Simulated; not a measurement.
# Magnetic state of Yb in Im-3m, not its usual structure from several starts

Aim: find out whether Yb in Im-3m, not its usual structure carries moments, and which collinear order costs least.

Calculated with an electronic-structure code; PBE with U = 4.8 eV on Yb f; plane-wave spin-polarised DFT, collinear, default PAW files, self-consistent single point.

This is not the structure that Yb takes at ambient pressure and room temperature (fcc); it is a model or a phase of other conditions.

### Step 1. Starting point

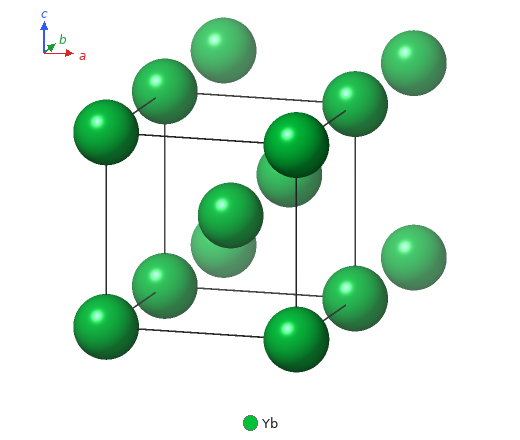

Start, viewed slightly off an axis; ytterbium green. 1×2×1 cells are drawn. This picture shows the conventional cell, with its axes. Some periodic images of atoms are drawn too.

Coordinates:

```cif
data_structure
_symmetry_space_group_name_H-M 'P 1'
_symmetry_Int_Tables_number 1
_cell_length_a 3.7265
_cell_length_b 3.7265
_cell_length_c 3.7265
_cell_angle_alpha 109.471
_cell_angle_beta 109.471
_cell_angle_gamma 109.471
_cell_volume 39.84
loop_
_atom_site_label
_atom_site_type_symbol
_atom_site_fract_x
_atom_site_fract_y
_atom_site_fract_z
_atom_site_occupancy
Yb1 Yb 0.00000 0.00000 0.00000 1
```

### Step 2. Start 1: ferro +

The first start has every moment pointing the same way.

File input.yaml:

```yaml
crystal:
  lattice:
    - [-2.151483, 2.151483, 2.151483]
    - [2.151483, -2.151483, 2.151483]
    - [2.151483, 2.151483, -2.151483]
  atoms:
    - { symbol: Yb, position: [0.0, 0.0, 0.0], spin: 1.0 }
magnetization:
  spin_polarized: true
kpoints:
  mp_grid: { grid: [14, 14, 14] }
hamiltonian:
  xc: pbe
  hubbard: { sites: [{ species: Yb, l: f, u_eff: 4.8 }] }
scf:
  occupations: { method: fermi_dirac, width: 0.1 }
  lower_state_search: "off"
checkpoint:
  write: ground.run
  compress: false
  write_wavefunctions: false
  write_every: 100000
```

The run is started by

```
dft run input.yaml --threads 2 --pin off --max-ram 5120MiB --backend cpu --events-out ev --progress --plain --runs-dir out
```

Numbers of over 12 decimals in the logs are rounded to 6 here.

Output:

```text
Yb: projections on atomic orbitals take those of the free atom [Kr 4d10] 4f14 5s2 5p6 5d0 6s2, of charge +0.00 (hamiltonian.pseudopotentials.projection_atoms); the dataset's partial waves leave at most 1.5e-4 of an orbital's norm unspanned inside its sphere
Engine: dft, aarch64-unknown-linux-gnu
Pseudopotentials: kind: paw
Pseudopotential: Yb, paw, valence charge 24, recommended cutoff 420 eV (normal), Yb.paw
Functional definition: PBE
  parameter kappa = 0.804
  parameter beta = 0.066725
  exchange = pbe_x(kappa = kappa, mu = beta*pi^2/3)
  correlation = pbe_c(beta = beta)
Crystal: 1 atoms, lattice volume = 39.836 Å³
Basis set: ecut = 420 eV, 767 PW (Γ)
Bands: 17, of which v1, the nominal top of the filled ones, is band 12 counted from 1 (11 counted from 0)
Symmetry: 48 space group operations
Space group: Im-3m (ITA 229), of the structure as read, at distance tolerance 3.4e-5 Å
Magnetic group: BNS 229.140 (UNI 1642), of the structure as read, at distance tolerance 3.4e-5 Å
k-points: 104 of 2744
Non-local potential: Yb, projectors of the file, l = 0: 3, l = 1: 2, l = 2: 2, l = 3: 3
PAW form: soft (Blöchl's): semilocal exchange-correlation on the pseudo side does not see the compensation charge
PAW one-centre angular grid: Yb, 590 points (default); XC on 64 Gauss nodes
Initial density: superposition of atomic densities (chi_scale 0.1, normalization cell)
Starting moments: Σ|m| = 1 μB on 1 of 1 site
Initial wavefunctions: pseudopotential atomic-orbital guess
Functional: x = pbe(κ = 0.804, μ = 0.219515), c = pbe(β = 0.066725)
SCF iter   1: F=—  HF=-13794.735878 eV  |F-HF|=—  |Δ(HF+E_count)|=         —  Δρ=7.75e-2 (↑3.12e-2 ↓7.75e-2)  dr2=7.60e-1  dr2_m=1.05e0  M=0.067 μB ∫|m|=0.068 μB  β_m=0.30  ethr=3.10e-3  ⟨swp⟩=5.1  Hψ=16367  notcnv=0
preconditioner: auto → Kerker (q_TF=auto, 2.507 Å⁻¹)  [metal: Δε(μ)=0.022 eV  Ē_g=12.042 eV  σ=0.100 eV  W_gap=0.05  n_scr=12 (ndim 8)  ℏωp=27.6 eV  f_vac=0.000  D(μ)=0.82/eV (n_scr^D=0)]
spin=Collinear: Kerker preconditioning applied to the charge; magnetization (m = ρ↑ − ρ↓) channel mixes plain (no charge-response kernel on spin).
SCF iter   2: F=—  HF=-13794.703841 eV  |F-HF|=—  |Δ(HF+E_count)|=   3.20e-2  Δρ=4.41e-2 (↑3.05e-2 ↓4.41e-2)  dr2=8.48e-2  dr2_m=5.04e-1  M=0.054 μB ∫|m|=0.056 μB  β_m=0.30  ethr=3.10e-3  ⟨swp⟩=2.9  Hψ=8349  notcnv=0  defer=3
SCF iter   3: F=—  HF=-13794.759893 eV  |F-HF|=—  |Δ(HF+E_count)|=   5.61e-2  Δρ=3.47e-2 (↑1.92e-2 ↓3.47e-2)  dr2=1.04e-1  dr2_m=2.64e-1  M=0.041 μB ∫|m|=0.042 μB  β_m=0.30  ethr=3.53e-4  ⟨swp⟩=2.0  Hψ=7579  notcnv=0  defer=3
SCF iter   4: F=—  HF=-13794.758600 eV  |F-HF|=—  |Δ(HF+E_count)|=   1.29e-3  Δρ=1.93e-2 (↑1.90e-2 ↓1.93e-2)  dr2=4.70e-3  dr2_m=1.33e-1  M=0.032 μB ∫|m|=0.033 μB  β_m=0.30  ethr=3.53e-4  ⟨swp⟩=2.4  Hψ=6756  notcnv=0  defer=3
SCF iter   5: F=—  HF=-13794.780606 eV  |F-HF|=—  |Δ(HF+E_count)|=   2.20e-2  Δρ=1.71e-2 (↑1.71e-2 ↓1.02e-2)  dr2=1.37e-2  dr2_m=6.72e-2  M=0.025 μB ∫|m|=0.026 μB  β_m=0.30  ethr=1.96e-5  ⟨swp⟩=2.2  Hψ=8050  notcnv=0  defer=4
SCF iter   6: F=—  HF=-13794.792293 eV  |F-HF|=—  |Δ(HF+E_count)|=   1.17e-2  Δρ=1.12e-2 (↑1.12e-2 ↓8.26e-3)  dr2=2.98e-3  dr2_m=3.45e-2  M=0.020 μB ∫|m|=0.021 μB  β_m=0.30  ethr=1.96e-5  ⟨swp⟩=2.0  Hψ=5981  notcnv=0  defer=4
SCF iter   7: F=—  HF=-13794.795976 eV  |F-HF|=—  |Δ(HF+E_count)|=   3.68e-3  Δρ=7.96e-3 (↑7.96e-3 ↓5.99e-3)  dr2=1.39e-3  dr2_m=1.77e-2  M=0.016 μB ∫|m|=0.016 μB  β_m=0.30  ethr=1.24e-5  ⟨swp⟩=1.0  Hψ=3528  notcnv=0  defer=4
SCF iter   8: F=—  HF=-13794.798008 eV  |F-HF|=—  |Δ(HF+E_count)|=   2.03e-3  Δρ=5.67e-3 (↑4.42e-3 ↓5.67e-3)  dr2=5.07e-4  dr2_m=9.27e-3  M=0.012 μB ∫|m|=0.013 μB  β_m=0.30  ethr=5.78e-6  ⟨swp⟩=2.0  Hψ=6038  notcnv=0  defer=4
Mixer restart at iter 8: flushing history
spin-set hold released at iteration 8 (site moments contracting): the magnetisation degrees of freedom join the quasi-Newton model from the next iteration; the mixer history was flushed
SCF iter   9: F=—  HF=-13794.799063 eV  |F-HF|=—  |Δ(HF+E_count)|=   1.06e-3  Δρ=3.87e-3 (↑3.34e-3 ↓3.87e-3)  dr2=9.44e-5  dr2_m=4.74e-3  M=0.010 μB ∫|m|=0.010 μB  β_m=0.65  ethr=2.11e-6  ⟨swp⟩=2.0  Hψ=5751  notcnv=0  defer=4
[...]
SCF iter  11: F=—  HF=-13794.800153 eV  |F-HF|=—  |Δ(HF+E_count)|=   1.50e-3  Δρ=6.47e-5 (↑6.47e-5 ↓4.96e-5)  dr2=2.93e-6  dr2_m=7.17e-7  M=0.003 μB ∫|m|=0.003 μB  β_m=0.72  ethr=3.93e-7  ⟨swp⟩=3.0  Hψ=8559  notcnv=0  defer=4
SCF iter  12: F=—  HF=-13794.800163 eV  |F-HF|=—  |Δ(HF+E_count)|=   9.77e-6  Δρ=4.84e-5 (↑4.84e-5 ↓4.83e-5)  dr2=1.24e-6  dr2_m=2.58e-7  M=0.002 μB ∫|m|=0.002 μB  β_m=0.86  ethr=1.22e-8  ⟨swp⟩=2.5  Hψ=7089  notcnv=0  defer=4
SCF iter  13: F=—  HF=-13794.800166 eV  |F-HF|=—  |Δ(HF+E_count)|=   3.34e-6  Δρ=1.14e-5 (↑1.07e-5 ↓1.14e-5)  dr2=1.55e-7  dr2_m=1.57e-8  M=0.000 μB ∫|m|=0.000 μB  β_m=0.83  ethr=5.18e-9  ⟨swp⟩=2.0  Hψ=6176  notcnv=0  defer=4
iter 14 did not close the SCF: its close was put off for a magnetic moment that had not settled (scf_convergence_deferred on its scf_iter line)
SCF iter  14: F=-13794.800167 eV  HF=-13794.800167 eV  |F-HF|=6.87e-8  |Δ(HF+E_count)|=   3.21e-7  Δρ=6.50e-6 (↑6.50e-6 ↓5.69e-6)  dr2=2.13e-9  dr2_m=1.21e-8  M=0.000 μB ∫|m|=0.000 μB  β_m=0.91  ethr=4.17e-10  ⟨swp⟩=3.2  Hψ=9476  notcnv=0
iter 15 did not close the SCF: its close was put off for a magnetic moment that had not settled (scf_convergence_deferred on its scf_iter line)
SCF iter  15: F=-13794.800167 eV  HF=-13794.800167 eV  |F-HF|=5.60e-9  |Δ(HF+E_count)|=   1.33e-7  Δρ=1.90e-6 (↑1.76e-6 ↓1.90e-6)  dr2=2.89e-10  dr2_m=1.14e-9  M=0.000 μB ∫|m|=0.000 μB  β_m=0.96  ethr=8.87e-12  ⟨swp⟩=1.9  Hψ=13347  notcnv=0
iter 16 did not close the SCF: its close was put off for a magnetic moment that had not settled (scf_convergence_deferred on its scf_iter line)
SCF iter  16: F=-13794.800167 eV  HF=-13794.800167 eV  |F-HF|=1.04e-10  |Δ(HF+E_count)|=   1.14e-8  Δρ=2.71e-7 (↑2.69e-7 ↓2.71e-7)  dr2=2.84e-12  dr2_m=2.55e-11  M=0.000 μB ∫|m|=0.000 μB  β_m=0.97  ethr=1.20e-12  ⟨swp⟩=1.9  Hψ=13252  notcnv=0
SCF iter  17: F=-13794.800167 eV  HF=-13794.800167 eV  |F-HF|=3.64e-12  |Δ(HF+E_count)|=  2.35e-10  Δρ=3.94e-8 (↑3.94e-8 ↓3.75e-8)  dr2=1.17e-12  dr2_m=2.84e-13  M=0.000 μB ∫|m|=0.000 μB  ethr=1.00e-12  ⟨swp⟩=1.6  Hψ=10081  notcnv=0
WARN: the starting moments were not kept: the SCF closed with an absolute magnetisation of 1.9e-6 μB, where they sum to 1 μB in size (1 site). That is at most 0.1 of that sum. Measured as dr2_m measures the in/out step, that magnetisation stands 3.0e-13 eV from none, at or under the dr2_threshold of 1.0e-7 eV: it is no larger than a step whose dr2_m would equal this threshold. The system may hold no moment; this SCF  [...]
SCF 1 converged in 17 iterations: F = -13794.800167 eV  dr2 = 1.17e-12
  greatest PAW one-centre occupation: 0.997 electrons in one spin orbital (limit 2), on the Yb atom at site 0 (counted from 0), in its partial waves of l = 0
SCF converged after 17 iterations
Magnetization: 0.0000 μB (12.0000 up, 12.0000 down)
Absolute magnetization: 0.0000 μB (∫|ρ↑−ρ↓|, with the PAW one-centre terms)
Spin contamination: 0.0000 ħ² per cell (⟨S²⟩ above its minimum at these occupations)
Per-site moments (μB) at R_I (Å): [(5.762749112724647e-7, 1.537172)]
Free energy (F): -13794.800167 eV
Harris-Foulkes:  -13794.800167 eV  (|F-HF|=3.64e-12)
Internal energy: -13794.772368 eV  (E = F + TS)
E sigma→0 (E₀):  -13794.786267 eV
Entropy (-TS):   -0.027799 eV (-27.799 meV/atom)
Fermi energy:    9.390374 eV
--- Per-component energies (eV) ---
  E_band       = -45.715281
  E_kinetic    = 349.576211
  E_local      = -6527.454252  (includes V_loc(G=0)·N_el)
  E_nonlocal   = 564.493346
  E_hartree    = 2848.838356
  E_xc         = -160.573355
  E_vxc        = -199.747258  (∫ρ·V_xc dr)
  E_hubbard    = 0.100588  (on-site DFT+U / exact-exchange correction)
  E_vhub       = -33.297888  (the Hubbard potential's part of the band-sum identity)
  E_paw        = -7362.345261  (= ΣΔE_a)
  E_vpaw       = 103.037783  (= ΣTr[D̂ρ^β])
  E_aug_tail   = 0.000003  (compensation charges beyond the density's cutoff)
  E_ewald      = -3507.408004
  E_smearing   = -0.027799  (= −TS)
  E_closure    = 0.000000  (closes the sum)
  Σ components = -13794.800167   (vs F -13794.800167, Δ=0.00e0)
Occupation matrices written to <dir>
```

The job ended after 7.2 s (2 threads of Arm Neoverse V2, shared host; peak memory 0.39 GiB; 14 s of CPU time).

The site moment vanishes on all atoms.

The run ends non-magnetic by the rule used here (no moment over 0.15 μB; the largest is 0.000).

### Step 3. Start 2: antiferro q=(0,0,1/2) +−

Wavevectors q are in fractions of the reciprocal vectors of the first cell as typed.

Now an order with opposed moments, at the same cutoff and smearing.

This order needs a doubled cell of 2 atoms.

input.yaml, the sections that differ from step 2:

```yaml
crystal:
  lattice:
    - [-2.151483, 2.151483, 2.151483]
    - [2.151483, -2.151483, 2.151483]
    - [4.302966, 4.302966, -4.302966]
  atoms:
    - { symbol: Yb, position: [0.0, 0.0, 0.0], spin: 1.0 }
    - { symbol: Yb, position: [0.0, 0.0, 0.5], spin: -1.0 }
kpoints:
  mp_grid: { grid: [14, 14, 7] }
# magnetization, hamiltonian, scf, checkpoint: as in step 2
```

Output:

```text
[...]
Crystal: 2 atoms, lattice volume = 79.672 Å³
Basis set: ecut = 420 eV, 1565 PW (Γ)
Bands: 30, of which v1, the nominal top of the filled ones, is band 24 counted from 1 (23 counted from 0)
Symmetry: 8 space group operations
[...]
k-points: 228 of 1372
[...]
Starting moments: Σ|m| = 2 μB on 2 of 2 sites
Starting magnetic order: antiferromagnet; a translation exchanges its spin sublattices: spin-degenerate at every k-point
[...]
SCF iter   1: F=—  HF=-27589.474655 eV  |F-HF|=—  |Δ(HF+E_count)|=         —  Δρ=5.90e-2 (↑5.90e-2 ↓5.90e-2)  dr2=1.52e0  dr2_m=2.10e0  M=0.000 μB ∫|m|=0.100 μB  β_m=0.30  ethr=3.10e-3  ⟨swp⟩=5.3  Hψ=24868  notcnv=0
[...]
SCF iter  17: F=-27589.600334 eV  HF=-27589.600334 eV  |F-HF|=1.09e-11  |Δ(HF+E_count)|=  6.62e-10  Δρ=5.54e-8 (↑5.54e-8 ↓5.54e-8)  dr2=1.83e-12  dr2_m=1.87e-12  M=0.000 μB ∫|m|=0.000 μB  ethr=1.00e-12  ⟨swp⟩=2.0  Hψ=19749  notcnv=0
[...]
SCF 1 converged in 17 iterations: F = -27589.600334 eV  dr2 = 1.83e-12
[...]
SCF converged after 17 iterations
Magnetization: 0.0000 μB (24.0000 up, 24.0000 down)
Absolute magnetization: 0.0000 μB (∫|ρ↑−ρ↓|, with the PAW one-centre terms)
[...]
Per-site moments (μB) at R_I (Å): [(4.4374428467899337e-7, 1.537172), (-4.4374428467899337e-7, 1.537172)]
Free energy (F): -27589.600334 eV
[...]
Internal energy: -27589.544735 eV  (E = F + TS)
E sigma→0 (E₀):  -27589.572535 eV
Entropy (-TS):   -0.055599 eV (-27.799 meV/atom)
Fermi energy:    9.390374 eV
[...]
Occupation matrices written to <dir>
```

It took 28 s on 2 threads; peak memory 1 GiB; 56 s of CPU time.

The site moment vanishes on all atoms.

The run ends non-magnetic by the rule used here (no moment over 0.15 μB; the largest is 0.000).

### Step 4. Order 3, typed as antiferro q=(1/2,1/2,1/2) +−

The density is converged from the given moments; the state reached depends on that start.

This order needs a doubled cell of 2 atoms.

This run holds the same structure in another cell (a 3.726 → 7.453 Å, b 3.726 → 4.303 Å, c 7.453 → 4.303 Å, α 109.5 → 90.0°, β 109.5 → 54.7°, γ 109.5 → 54.7°).

input.yaml, the sections that differ from step 3:

```yaml
crystal:
  lattice:
    - [-4.302966, 4.302966, 4.302966]
    - [0.0, 0.0, 4.302966]
    - [0.0, 4.302966, 0.0]
  atoms:
    - { symbol: Yb, position: [0.0, 0.0, 0.0], spin: 1.0 }
    - { symbol: Yb, position: [0.5, 0.0, 0.0], spin: -1.0 }
kpoints:
  mp_grid: { grid: [7, 14, 14] }
# magnetization, hamiltonian, scf, checkpoint: as in step 3
```

Output:

```text
[...]
Crystal: 2 atoms, lattice volume = 79.672 Å³
Basis set: ecut = 420 eV, 1551 PW (Γ)
Bands: 30, of which v1, the nominal top of the filled ones, is band 24 counted from 1 (23 counted from 0)
[... 1 set-up line left out ...]
[...]
k-points: 60 of 1372
[...]
Starting moments: Σ|m| = 2 μB on 2 of 2 sites
[...]
Absolute magnetization: 0.0000 μB (∫|ρ↑−ρ↓|, with the PAW one-centre terms)
[...]
Per-site moments (μB) at R_I (Å): [(1.8783142100085397e-6, 1.537172), (-1.8783142100085397e-6, 1.537172)]
Free energy (F): -27589.600335 eV
[...]
Internal energy: -27589.544736 eV  (E = F + TS)
E sigma→0 (E₀):  -27589.572536 eV
Entropy (-TS):   -0.055599 eV (-27.799 meV/atom)
Fermi energy:    9.390369 eV
[...]
Occupation matrices written to <dir>
[key lines of the parts left out:]
SCF converged after 15 iterations
Magnetization: 0.0000 μB (24.0000 up, 24.0000 down)
```

Wall time 7.6 s (2 threads); peak memory 0.52 GiB.

The site moment vanishes on all atoms.

The run ends non-magnetic by the rule used here (no moment over 0.15 μB; the largest is 0.000).

### Step 5. Results

```yaml
lowest_state_found: non-magnetic
starts_that_kept_a_moment: 0 of 3
```

In words: None of the 3 starts keeps a moment, so these runs find no magnetism at this level; orders in larger cells may still exist. The runs' energies spread over under 0.001 meV an atom.

To bear in mind: Only free energies at a smearing of 0.1 eV are compared; with states at the Fermi level the differences shift at zero width. Only the starts of this study were tried; further patterns, canted and longer-period orders are not in the ranking. The cell is a computed entry of a database, at its computed volume; whether it is the phase that this substance takes at low temperature was not checked, so the results belong to this structure alone. The program's own search for lower states was off in the run that this rests on. Compounds of Ce, Sm and Yb can be of mixed valence; a U then imposes a local moment that the real crystal need not have.

[Logs and program files are shortened in this print: banners, set-up blocks, solver, clock and traceback lines can be left out without a mark of their own.]

[Logs are printed without paths, hosts, clocks, repeated set-up lines and the standing remarks that a program may print on its own settings, such as how far it seeks lower states.]

[Hosts, paths, dates, database ids (printed as entryN), source tags and the programs' standing remarks are cut or masked in the printed files.]

[Where a cell is said to come from a database of computed structures, the database is the Materials Project.]
